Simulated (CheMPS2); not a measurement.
# P2 (diphosphorus): DMRG/ANO-RCC-MB

What is the vertical ionisation energy of P2 (diphosphorus) at DMRG/ANO-RCC-MB? 

The results are computed with CheMPS2 1.8.12.

4 further runs of the same task are left out: 1 that didn't finish, 3 set aside as unsound or not needed.

**What was measured.**

NIST CCCBDB quotes, for the gas: vertical ionisation energy 10.62 eV.

The results are compared with them further down.

**1. The system as given**

P2 has 2 atoms, charge 0, and is taken as a singlet. SMILES: `P#P`. The bond length is the measured one.

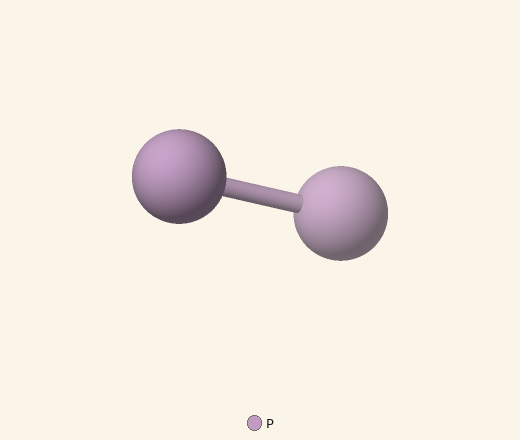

The structure, seen from a chosen angle (phosphorus pink).

**2. The energy at DMRG/ANO-RCC-MB**

integrals.py

```python
from pyscf import ao2mo, cc, dft, gto, mcscf, mp, scf
from pyscf.tools import fcidump

geom = [
    ("P", (0.000000, 0.000000, 0.000000)),
    ("P", (0.000000, 0.000000, 1.893400)),
]
mol = gto.M(
    atom=geom,
    basis="ano-rcc-mb",
    charge=0,
    spin=0,
    verbose=3,
    max_memory=2000,
)
print("nao                            = %d" % (mol.nao))
mf = scf.RHF(mol)
mf.conv_tol = 1e-10
mf.max_cycle = 200
mf.kernel()
if not mf.converged:
    mf = mf.newton().run(mf.mo_coeff, mf.mo_occ)
print("E(HF)                          = %.10f" % (mf.e_tot))
ref = mf
pt = mp.MP2(ref, frozen=10).run()
mycc = cc.CCSD(ref, frozen=10)
mycc.max_cycle = 150
mycc.kernel()
print("E(MP2)                         = %.10f" % (pt.e_tot))
if mycc.converged:
    print(f"E(CCSD)                        = {mycc.e_tot:.10f}")
    print(f"CCSD(T) total energy           = {mycc.e_tot + mycc.ccsd_t():.10f}")
    print("T1                             = %.4f" % (mycc.get_t1_diagnostic()))
ks = dft.RKS(mol, xc="m062x").set(conv_tol=1e-9, verbose=3).run()
if ks.converged:
    print(f"E(M06-2X)                      = {ks.e_tot:.8f}")
ks = dft.RKS(mol, xc="hse06").set(conv_tol=1e-9, verbose=3).run()
if ks.converged:
    print(f"E(HSE06)                       = {ks.e_tot:.8f}")
ks = dft.RKS(mol, xc="bhandhlyp").set(conv_tol=1e-9, verbose=3).run()
if ks.converged:
    print(f"E(BHLYP)                       = {ks.e_tot:.8f}")
ks = dft.RKS(mol, xc="r2scan").set(conv_tol=1e-9, verbose=3).run()
if ks.converged:
    print("E(r2SCAN)                      = %.8f" % (ks.e_tot))
occ_no, mo = mcscf.addons.make_natural_orbitals(mp.MP2(mf, frozen=10).run())
mf.mo_coeff = mo
cas = mcscf.CASCI(mf, 8, 10)
h1, ecore = cas.get_h1eff()
fcidump.from_integrals("FCIDUMP", h1, cas.get_h2eff(), 8, 10, nuc=ecore, ms=0)
ci = mcscf.CASCI(mf, 8, (5, 5))
ci.fix_spin_(ss=0)
ci.fcisolver.conv_tol = 1e-10
ci.fcisolver.max_cycle = 200
ci.kernel()
print(f"E(FCI)                         = {ci.e_tot:.10f}")
```

dmrg.input

```
FCIDUMP = FCIDUMP
GROUP = 0
MULTIPLICITY = 1
NELECTRONS = 10
IRREP = 0
EXCITATION = 0
SWEEP_STATES = 75, 100, 100
SWEEP_ENERGY_CONV = 1e-05, 1e-05, 1e-07
SWEEP_MAX_SWEEPS = 4, 3, 6
SWEEP_NOISE_PREFAC = 0.05, 0.005, 0.0
SWEEP_DVDSON_RTOL = 3e-04, 3e-04, 3e-05
NOCC = 0
NACT = 8
NVIR = 0
MOLCAS_FIEDLER = TRUE
PRINT_CORR = TRUE
TMP_FOLDER = .
```

Run with:

```sh
$ python integrals.py && chemps2 --file=dmrg.input
```

Output:

```text
$ python integrals.py
nao                            = 18
converged SCF energy = -680.961436273256
E(HF)                          = -680.9614362733
E(RMP2) = -681.060490841099  E_corr = -0.0990545678424622
E(SCS-RMP2) = -681.058151681687  E_corr = -0.0967154084304572
E(CCSD) = -681.0613217756858  E_corr = -0.09988550242946251
E(MP2)                         = -681.0604908411
E(CCSD)                        = -681.0613217757
CCSD(T) correction = -0.0015231708668233
CCSD(T) total energy           = -681.0628449466
T1                             = 0.0052
converged SCF energy = -682.193312691871
E(M06-2X)                      = -682.19331269
converged SCF energy = -681.989020583035
E(HSE06)                       = -681.98902058
converged SCF energy = -682.20125048478
E(BHLYP)                       = -682.20125048
converged SCF energy = -682.164148854121
E(r2SCAN)                      = -682.16414885
E(RMP2) = -681.060490841099  E_corr = -0.0990545678424622
E(SCS-RMP2) = -681.058151681687  E_corr = -0.0967154084304572
CASCI E = -681.064881283400  E(CI) = -19.7238267593668  S^2 = 0.0000000
E(FCI)                         = -681.0648812834

$ chemps2 --file=dmrg.input

Running chemps2 version 1.8.12 () with the following options:

   FCIDUMP            = FCIDUMP
   GROUP              = c1
   MULTIPLICITY       = 1
   NELECTRONS         = 10
   IRREP              = A
   EXCITATION         = 0
   SWEEP_STATES       = [ 75 ; 100 ; 100 ]
   SWEEP_ENERGY_CONV  = [ 1e-05 ; 1e-05 ; 1e-07 ]
   SWEEP_MAX_SWEEPS   = [ 4 ; 3 ; 6 ]
   SWEEP_NOISE_PREFAC = [ 0.05 ; 0.005 ; 0 ]
   SWEEP_DVDSON_RTOL  = [ 0.0003 ; 0.0003 ; 3e-05 ]
[... 36 lines left out ...]
***     Minimum energy           = -681.064881190255
***     Maximum discarded weight = 0
[... 16 lines left out ...]
***     Minimum energy           = -681.064881190255
***     Maximum discarded weight = 0
[... 6 lines left out ...]
***     Minimum energy           = -681.064881190255
***     Maximum discarded weight = 0
[... 5 lines left out ...]
***     Minimum energy           = -681.064881190255
***     Maximum discarded weight = 0
[... 7 lines left out ...]
***     Maximum discarded weight during the last sweep     = 0
[... 5 lines left out ...]
***     Minimum energy           = -681.064881190255
***     Maximum discarded weight = 0
[... 5 lines left out ...]
***     Minimum energy           = -681.064881190255
***     Maximum discarded weight = 0
[... 7 lines left out ...]
***     Maximum discarded weight during the last sweep     = 0
[... 5 lines left out ...]
***     Minimum energy           = -681.064881282429
***     Maximum discarded weight = 0
[... 5 lines left out ...]
***     Minimum energy           = -681.064881282429
***     Maximum discarded weight = 0
[... 7 lines left out ...]
***     Maximum discarded weight during the last sweep     = 0
[... 29 lines left out ...]
--------------------------------------------------------
Spin-flip correlation function = < S_i^+ S_j^- > + < S_i^- S_j^+ >
Hamiltonian index order is used!

   Columns 1 to 8

    0.003131   -0.000749   -0.000944   -0.000653   -0.000653   -0.000300   -0.000300    0.000468
   -0.000749    0.001636   -0.000245    0.000028    0.000028   -0.000038   -0.000038   -0.000622
   -0.000944   -0.000245    0.021690   -0.002992   -0.002992    0.002243    0.002244   -0.019003
[... 4 lines of this table left out ...]
    0.000468   -0.000622   -0.019003    0.001923    0.001923   -0.003600   -0.003600    0.022512

--------------------------------------------------------
Density correlation function = < n_i n_j > - < n_i > * < n_j >
Hamiltonian index order is used!

   Columns 1 to 8

    0.007800    0.000874    0.001029    0.000658    0.000658   -0.004010   -0.004010   -0.002999
    0.000874    0.031366    0.000458   -0.000659   -0.000659   -0.013497   -0.013499   -0.004384
    0.001029    0.000458    0.041176    0.012422    0.012422   -0.015693   -0.015693   -0.036121
[... 4 lines of this table left out ...]
   -0.002999   -0.004384   -0.036121   -0.013852   -0.013852    0.013367    0.013368    0.044475

--------------------------------------------------------
Singlet diradical correlation function = < d_i,up d_j,down > + < d_i,down d_j,up > - < d_i,up > * < d_j,down > - < d_i,down > * < d_j,up >
Hamiltonian index order is used!

   Columns 1 to 8

   -0.000005    0.000758    0.001023    0.000764    0.000764    0.000588    0.000588    0.000578
    0.000758   -0.000001    0.000373    0.000158    0.000158    0.000191    0.000191    0.000709
    0.001023    0.000373   -0.000235    0.006220    0.006220    0.003602    0.003603    0.019502
[... 4 lines of this table left out ...]
    0.000578    0.000709    0.019502    0.004032    0.004032    0.006793    0.006794   -0.000253

--------------------------------------------------------
Two-orbital mutual information = 0.5 * ( s1(i) + s1(j) - s2(i,j) ) * ( 1 - delta(i,j) )
Hamiltonian index order is used!

   Columns 1 to 8

    0           0.003761    0.003400    0.001889    0.001889    0.003708    0.003708    0.004305
    0.003761    0           0.002376    0.004319    0.004319    0.014822    0.014824    0.008250
    0.003400    0.002376    0           0.012271    0.012271    0.013969    0.013971    0.078099
[... 4 lines of this table left out ...]
    0.004305    0.008250    0.078099    0.012694    0.012694    0.013526    0.013528    0

--------------------------------------------------------
```

Wall time 4.7 s (1 thread of Intel Xeon 6975P-C (Granite Rapids), shared host); peak memory 0.16 GiB.

**3. The doublet cation: a single-point energy at DMRG/ANO-RCC-MB**

prepare.py

```python
import numpy as np
from pyscf import ao2mo, cc, dft, gto, lo, mcscf, mp, scf
from pyscf.tools import fcidump

geom = """
P      0.000000     0.000000     0.000000
P      0.000000     0.000000     1.893400
"""
mol = gto.M(
    atom=geom,
    basis="ano-rcc-mb",
    charge=1,
    spin=1,
    verbose=3,
    max_memory=2000,
)
print("nao: %d" % (mol.nao))
mf = scf.ROHF(mol)
mf.conv_tol = 1e-10
mf.max_cycle = 200
mf.kernel()
if not mf.converged:
    mf = mf.newton().run(mf.mo_coeff, mf.mo_occ)
print(f"reference energy: {mf.e_tot:.10f}")
# MP2, CCSD and CCSD(T) with the same frozen core
ref = scf.UHF(mol).run(mf.make_rdm1(), conv_tol=1e-10)
pt = mp.MP2(ref, frozen=10).run()
mycc = cc.CCSD(ref, frozen=10)
mycc.max_cycle = 150
mycc.kernel()
print(f"MP2 total energy: {pt.e_tot:.10f}")
if mycc.converged:
    print(f"E(CCSD): {mycc.e_tot:.10f}")
    print(f"E(CCSD(T)): {mycc.e_tot + mycc.ccsd_t():.10f}")
# a few density functionals on the same geometry and basis
ks = dft.UKS(mol, xc="m062x").set(conv_tol=1e-9, verbose=3).run(mf.make_rdm1())
if ks.converged:
    print(f"E(M06-2X): {ks.e_tot:.8f}")
ks = dft.UKS(mol, xc="hse06").set(conv_tol=1e-9, verbose=3).run(mf.make_rdm1())
if ks.converged:
    print("E(HSE06): %.8f" % (ks.e_tot))
ks = dft.UKS(mol, xc="bhandhlyp").set(conv_tol=1e-9, verbose=3).run(mf.make_rdm1())
if ks.converged:
    print("E(BHLYP): %.8f" % (ks.e_tot))
ks = dft.UKS(mol, xc="r2scan").set(conv_tol=1e-9, verbose=3).run(mf.make_rdm1())
if ks.converged:
    print("E(r2SCAN): %.8f" % (ks.e_tot))
# split localisation
mo = mf.mo_coeff.copy()
for a, b in ((10, 14), (15, 18)):
    if b - a > 1:
        mo[:, a:b] = lo.PM(mol, mo[:, a:b]).kernel()
mf.mo_coeff = mo
# write the integrals of the correlated orbitals
cas = mcscf.CASCI(mf, 8, 9)
h1, ecore = cas.get_h1eff()
fcidump.from_integrals("FCIDUMP", h1, cas.get_h2eff(), 8, 9, nuc=ecore, ms=1)
# exact diagonalisation in the same space
ci = mcscf.CASCI(mf, 8, (5, 4))
ci.fix_spin_(ss=0.75)
ci.fcisolver.conv_tol = 1e-10
ci.fcisolver.max_cycle = 200
ci.kernel()
print("exact diagonalisation: %.10f" % (ci.e_tot))
```

chemps2.input

```
FCIDUMP = FCIDUMP
GROUP = 0
MULTIPLICITY = 2
NELECTRONS = 9
IRREP = 0
EXCITATION = 0
SWEEP_STATES = 75, 100, 100
SWEEP_ENERGY_CONV = 1e-04, 1e-04, 1e-06
SWEEP_MAX_SWEEPS = 3, 3, 6
SWEEP_NOISE_PREFAC = 0.05, 0.005, 0.0
SWEEP_DVDSON_RTOL = 3e-05, 3e-05, 3e-06
NOCC = 0
NACT = 8
NVIR = 0
MOLCAS_FIEDLER = TRUE
PRINT_CORR = FALSE
TMP_FOLDER = .
```

Run with:

```sh
$ python prepare.py && chemps2 --file=chemps2.input
```

Output:

```text
$ python prepare.py
nao: 18
converged SCF energy = -680.5565006681
reference energy: -680.5565006681
converged SCF energy = -680.56262478835  <S^2> = 0.77364885  2S+1 = 2.0235107
E(UMP2) = -680.668495803364  E_corr = -0.105871015014161
E(SCS-UMP2) = -680.666295100467  E_corr = -0.103670312117116
E(UCCSD) = -680.6742472978605  E_corr = -0.1116225095103727
MP2 total energy: -680.6684958034
E(CCSD): -680.6742472979
UCCSD(T) correction = -0.00196103207687297
E(CCSD(T)): -680.6762083299
converged SCF energy = -681.753489777866  <S^2> = 0.75560789  2S+1 = 2.0056
E(M06-2X): -681.75348978
converged SCF energy = -681.549287588191  <S^2> = 0.7552842  2S+1 = 2.0052772
E(HSE06): -681.54928759
converged SCF energy = -681.766741935764  <S^2> = 0.7585809  2S+1 = 2.0085626
E(BHLYP): -681.76674194
converged SCF energy = -681.724634867556  <S^2> = 0.75460412  2S+1 = 2.0045988
E(r2SCAN): -681.72463487

WARN: Initial orbitals are close to convergence. Adding a small perturbation.

WARN: Initial orbitals are close to convergence. Adding a small perturbation.

CASCI E = -680.678852402368  E(CI) = -19.3364104781220  S^2 = 0.7500000
exact diagonalisation: -680.6788524024

$ chemps2 --file=chemps2.input

Running chemps2 version 1.8.12 () with the following options:

   FCIDUMP            = FCIDUMP
   GROUP              = c1
   MULTIPLICITY       = 2
   NELECTRONS         = 9
   IRREP              = A
   EXCITATION         = 0
   SWEEP_STATES       = [ 75 ; 100 ; 100 ]
   SWEEP_ENERGY_CONV  = [ 0.0001 ; 0.0001 ; 1e-06 ]
[... 39 lines left out ...]
***     Minimum energy           = -680.678852401324
***     Maximum discarded weight = 0
[... 16 lines left out ...]
***     Minimum energy           = -680.67885240215
***     Maximum discarded weight = 7.06356420775027e-06
[... 6 lines left out ...]
***     Minimum energy           = -680.678852402053
***     Maximum discarded weight = 7.06355389495756e-06
[... 5 lines left out ...]
***     Minimum energy           = -680.678852402113
***     Maximum discarded weight = 7.06340515363493e-06
[... 7 lines left out ...]
***     Maximum discarded weight during the last sweep     = 7.06340515363493e-06
[... 5 lines left out ...]
***     Minimum energy           = -680.678852402077
***     Maximum discarded weight = 8.8606568469171e-08
******************************************************************
[... 6 site updates ...]
******************************************************************
***  Information on right sweep 0 of instruction 1:
***     Elapsed wall time        = 0.064731 seconds
***     Minimum energy           = -680.678852402122
***     Maximum discarded weight = 8.81176368898074e-08
***     Energy difference with respect to previous leftright sweep = 1.31899316784256e-05
******************************************************************
***  Information on completed instruction 1:
***     The reduced virtual dimension DSU(2)               = 100
***     The total number of reduced MPS variables          = 4182
***     Minimum energy encountered during all instructions = -680.67885240215
***     Minimum energy encountered during the last sweep   = -680.678852402122
***     Maximum discarded weight during the last sweep     = 8.81176368898074e-08
******************************************************************
[... 6 site updates ...]
******************************************************************
***  Information on left sweep 0 of instruction 2:
***     Elapsed wall time        = 0.105264 seconds
***     Minimum energy           = -680.678852402433
***     Maximum discarded weight = 8.86365137451934e-08
******************************************************************
[... 6 site updates ...]
******************************************************************
***  Information on right sweep 0 of instruction 2:
***     Elapsed wall time        = 0.094576 seconds
***     Minimum energy           = -680.678852402432
***     Maximum discarded weight = 8.86330988391913e-08
***     Energy difference with respect to previous leftright sweep = 7.92397258919664e-11
******************************************************************
***  Information on completed instruction 2:
***     The reduced virtual dimension DSU(2)               = 100
***     The total number of reduced MPS variables          = 4182
***     Minimum energy encountered during all instructions = -680.678852402433
***     Minimum energy encountered during the last sweep   = -680.678852402432
***     Maximum discarded weight during the last sweep     = 8.86330988391913e-08
******************************************************************
```

It took 7.5 s on 1 thread of Intel Xeon 6975P-C (Granite Rapids), shared host; peak memory 0.17 GiB.

**4. Outcome**

Level: DMRG/ANO-RCC-MB, 10 core orbitals frozen.

```
                                              quantity          value
                  run 1, DMRG/ANO-RCC-MB: total energy  -681.06488 Eh
run 1, DMRG/ANO-RCC-MB: T1 diagnostic of the CCSD step          0.005
                          doublet cation: total energy  -680.67885 Eh
    vertical ionisation energy (to the doublet cation)      10.504 eV
```

The vertical ionisation energy comes to 10.50 eV (242 kcal/mol). The measured vertical value is 10.62 eV (NIST CCCBDB): this level is 0.12 eV (1.1 %) too low. In a minimal basis such a difference can be off by several eV, whatever the method. The basis (run 1, DMRG/ANO-RCC-MB) was made for a relativistic Hamiltonian, but the run is non-relativistic. The basis (doublet cation) was made for a relativistic Hamiltonian, but the run is non-relativistic.
